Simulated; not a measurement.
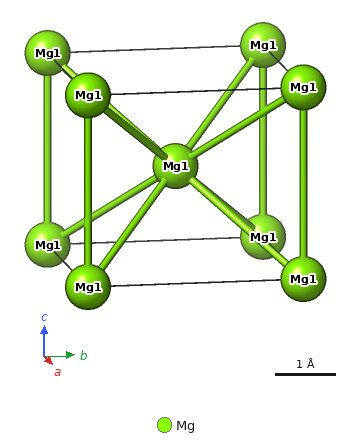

*The structure (ball-and-stick view of the cell 2 times as large as that of the calculation, set on its symmetry axes, seen slightly off an axis; atoms are numbered from 1 in the order of the input).*

## Single-point calculation, with input and output: Mg

- system: Mg (I4/mmm, 1 atom in the cell)
- method: DFT PBE, scalar-relativistic, plane waves, PAW, no spin polarisation

The structure derives from a Materials Project entry. Figures and captions count atoms from 1; the log counts them from 0 in places.

**The input**
```yaml
crystal:
  lattice:
    - [-1.8355548414, 1.8355548414, 1.63665]
    - [1.8355548414, -1.8355548414, 1.63665]
    - [1.8355548414, 1.8355548414, -1.63665]
  atoms:
    - { symbol: Mg, position: [0.0, 0.0, 0.0] }
basis:
  ecutwfc: 520.0
kpoints:
  mp_grid: { grid: [18, 18, 18] }
hamiltonian:
  xc: pbe
  pseudopotentials: { kind: paw }
scf:
  occupations: { method: gaussian, width: 0.15 }
output:
  forces: true
  stress: true
  eigenvalues: true
  write_density: true
  write_potential: true
  elf: true
  volumetric_format: npy
```

Run on 1 thread of Arm Neoverse N1, 98 GiB of memory available, shared host.

Run as:
```bash
dft run input.yaml --threads 1 --pin off --max-ram 2048MiB --backend cpu --events-out ev --progress --plain --runs-dir out
```

**Log**
```
Engine: dft, aarch64-unknown-linux-gnu
Pseudopotentials: kind: paw
Pseudopotential: Mg, paw, valence charge 10, recommended cutoff 420 eV (normal), Mg.paw
Functional definition: PBE
  parameter kappa = 0.804
  parameter beta = 0.06672455060314922
  exchange = pbe_x(kappa = kappa, mu = beta*pi^2/3)
  correlation = pbe_c(beta = beta)
Crystal: 1 atoms, lattice volume = 22.057 Å³
Basis set: ecut = 520 eV, 603 PW (Γ), exchange–correlation on 48×48×48 points (8 copies of the dense FFT grid, shifted against one another)
Bands: 9, of which v1, the nominal top of the filled ones, is band 5 counted from 1 (4 counted from 0)
Symmetry: 16 space group operations
Space group: I4/mmm (ITA 139), of the structure as read, at distance tolerance 2.8e-5 Å
k-points: 480 of 5832
Non-local potential: Mg, projectors of the file, l = 0: 3, l = 1: 2, l = 2: 1
PAW form: soft (Blöchl's): semilocal exchange-correlation on the pseudo side does not see the compensation charge
PAW one-centre angular grid: Mg, 110 points (default); XC on 64 Gauss nodes
Initial density: superposition of atomic densities (neutral atoms: chi_scale 0, normalization atom), corrected by the library's trained network
Initial wavefunctions: pseudopotential atomic-orbital guess
Functional: x = pbe(κ = 0.804, μ = 0.2195149727645171), c = pbe(β = 0.06672455060314922)
SCF iter   1: F=—  HF=-1923.769656 eV  |F-HF|=—  |Δ(HF+E_count)|=         —  Δρ=4.79e-4  dr2=5.32e-5  ethr=1.77e-3  ⟨swp⟩=5.3  Hψ=30099  notcnv=0
preconditioner: auto → none  [metal: Δε(μ)=0.003 eV  Ē_g=10.252 eV  σ=0.150 eV  W_gap=0.01  n_scr=0 (ndim 8)  ℏωp=11.2 eV  f_vac=0.000  D(μ)=0.43/eV (n_scr^D=0)]
SCF iter   2: F=—  HF=-1923.769729 eV  |F-HF|=—  |Δ(HF+E_count)|=   7.35e-5  Δρ=2.00e-4  dr2=3.78e-6  ethr=5.32e-7  ⟨swp⟩=2.7  Hψ=10564  notcnv=0
SCF iter   3: F=—  HF=-1923.769731 eV  |F-HF|=—  |Δ(HF+E_count)|=   1.61e-6  Δρ=5.43e-5  dr2=3.62e-7  ethr=3.78e-8  ⟨swp⟩=2.0  Hψ=6242  notcnv=0
iter 4 did not close the SCF: its close was put off for the readings that it lacked (scf_convergence_deferred on its scf_iter line)
SCF iter   4: F=-1923.769731 eV  HF=-1923.769731 eV  |F-HF|=1.54e-8  |Δ(HF+E_count)|=   3.54e-7  Δρ=1.49e-5  dr2=2.43e-8  ethr=3.62e-9  ⟨swp⟩=1.9  Hψ=5415  notcnv=0
iter 5 did not close the SCF: its close was put off for the readings that it lacked (scf_convergence_deferred on its scf_iter line)
SCF iter   5: F=-1923.769731 eV  HF=-1923.769731 eV  |F-HF|=1.82e-12  |Δ(HF+E_count)|=   2.14e-8  Δρ=1.54e-6  dr2=2.84e-10  ethr=2.43e-10  ⟨swp⟩=2.1  Hψ=6712  notcnv=0
SCF iter   6: F=-1923.769731 eV  HF=-1923.769731 eV  |F-HF|=1.82e-12  |Δ(HF+E_count)|=  3.05e-11  Δρ=1.05e-7  dr2=3.00e-12  ethr=2.84e-12  ⟨swp⟩=4.0  Hψ=18522  notcnv=0
SCF 1 converged in 6 iterations: F = -1923.769731 eV  dr2 = 3.00e-12
  greatest PAW one-centre occupation: 1.000 electrons in one spin orbital (limit 2), on the Mg atom at site 0 (counted from 0), in its partial waves of l = 0
SCF converged after 6 iterations
Free energy (F): -1923.769731 eV
Harris-Foulkes:  -1923.769731 eV  (|F-HF|=1.82e-12)
Internal energy: -1923.764874 eV  (E = F + TS)
E sigma→0 (E₀):  -1923.767303 eV
Entropy (-TS):   -0.004858 eV (-4.858 meV/atom)
Fermi energy:    6.003225 eV
--- Per-component energies (eV) ---
  E_band       = -353.965349
  E_kinetic    = 75.103917
  E_local      = -1604.816817  (includes V_loc(G=0)·N_el)
  E_nonlocal   = 95.712935
  E_hartree    = 572.496599
  E_xc         = -28.573345
  E_vxc        = -36.867622  (∫ρ·V_xc dr)
  E_paw        = -292.441457  (= ΣΔE_a)
  E_vpaw       = -28.090946  (= ΣTr[D̂ρ^β])
  E_aug_tail   = -0.000002  (compensation charges beyond the density's cutoff)
  E_ewald      = -741.246704
  E_smearing   = -0.004858  (= −TS)
  E_closure    = 0.000000  (closes the sum)
  Σ components = -1923.769731   (vs F -1923.769731, Δ=0.00e0)
--- Forces (eV/Å), atoms counted from 1 ---
  atom   1  Mg     0.00000000     0.00000000     0.00000000
  max |Σ_I F_I| component: 4.93e-32 eV/Å
--- Stress (GPa, compression-positive) ---
        1.424300       0.000000       0.000000
        0.000000       1.424300      -0.000000
       -0.000000      -0.000000       2.096455
  P = ⅓ Tr σ = 1.6484 GPa (16.484 kbar)
--- Band table (eV; the first three rows and the last of 480) ---
  k-point 0: bands = ["-69.9809", "-36.7180", "-36.7180", "-36.7082", "-1.1177", "17.7873", "20.0441", "20.2425", "20.2425"]
  k-point 1: bands = ["-69.9808", "-36.7191", "-36.7179", "-36.7085", "-1.0483", "16.9556", "19.3538", "19.9320", "19.9699"]
  k-point 2: bands = ["-69.9805", "-36.7225", "-36.7178", "-36.7094", "-0.8404", "15.2544", "19.2211", "19.2683", "19.4205"]
  k-point 479: bands = ["-69.9742", "-36.7486", "-36.7486", "-36.7305", "9.1022", "9.1022", "9.4689", "10.1362", "11.9663"]
```

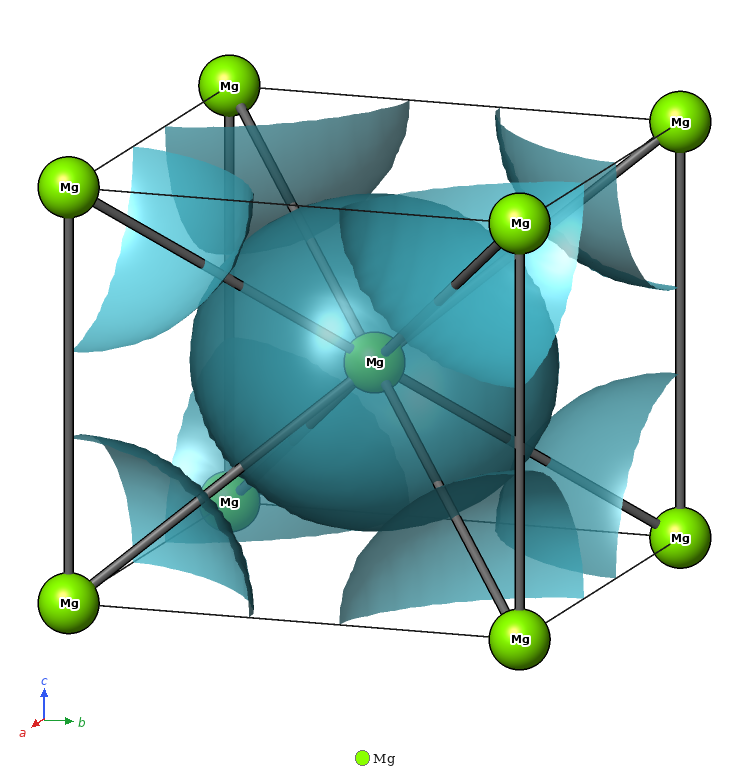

*Isosurface of the electron localisation function at 0.45 (cyan), seen slightly off an axis. Only the valence region is drawn (cores and ρ < 0.01 e/Å³ removed). Sticks mark near contacts. The outline is the cell set on symmetry axes.*

Values along the shortest contacts: Mg–Mg (3.07 Å): the ELF is about 0.55 at the midpoint, which marks metallic bonding. Mg–Mg (3.27 Å): the ELF peaks at about 0.65 between the atoms. The fields are those of the smooth PAW valence density.

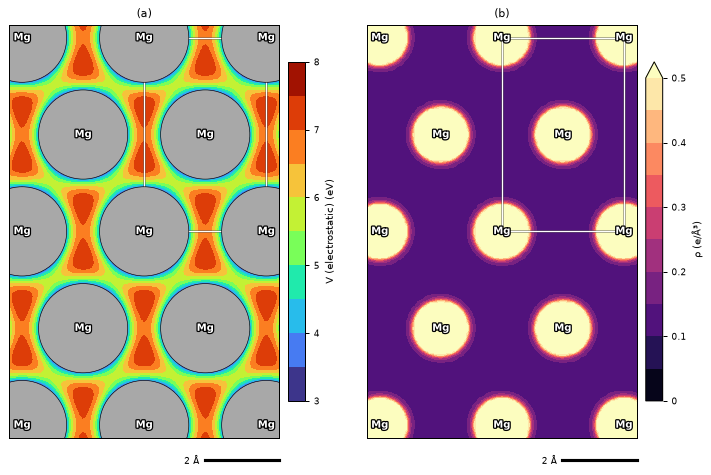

*(a) electrostatic potential (local pseudopotential plus Hartree) felt by an electron; (b) valence electron density on the (11̄0) plane of the conventional cell. Grey discs, where drawn, cover atomic cores.*

Mg–Mg (3.07 Å): ρ is about 0.1 e/Å³ halfway. Mg–Mg (3.27 Å): the density is about 0.11 e/Å³ at the midpoint. Away from the nuclei the density in this plane falls to 0.1 e/Å³ at its lowest. Outside the cores the potential energy rises away from the atoms and is highest about 1.8 Å from the nearest atoms; outside the discs it spans about 4 eV, and its zero is arbitrary.

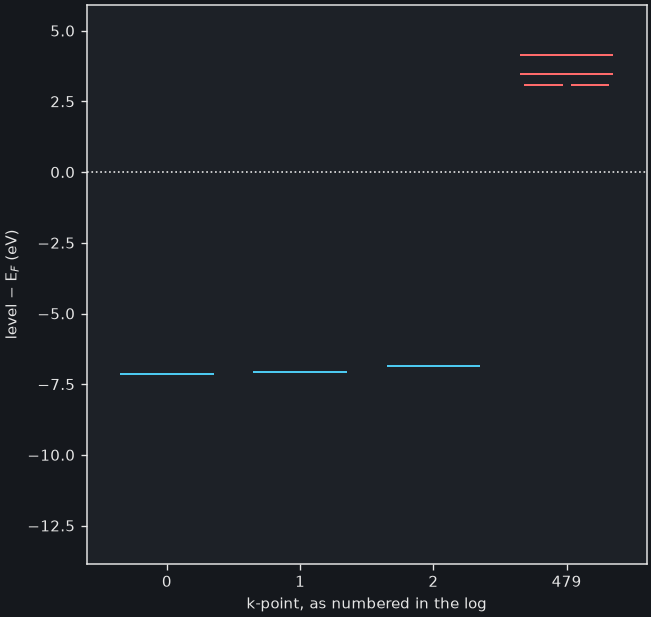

*Kohn–Sham levels near the Fermi level (dotted) at the few k-points that the log prints; levels within 0.02 eV of each other stand side by side.*

The system is metallic on the full mesh.

**Key numbers**

```tsv
quantity	value
outcome	converged
space group (tolerance 0.01 Å)	I4/mmm (139)
electrons treated	10
free energy	−1923.7697 eV
Fermi energy	6.003 eV
gap on the k-point mesh	none (metallic)
pressure	1.65 GPa
largest force (length of the vector)	under 0.001 eV/Å
wall time	13 s
peak memory	0.37 GiB
```
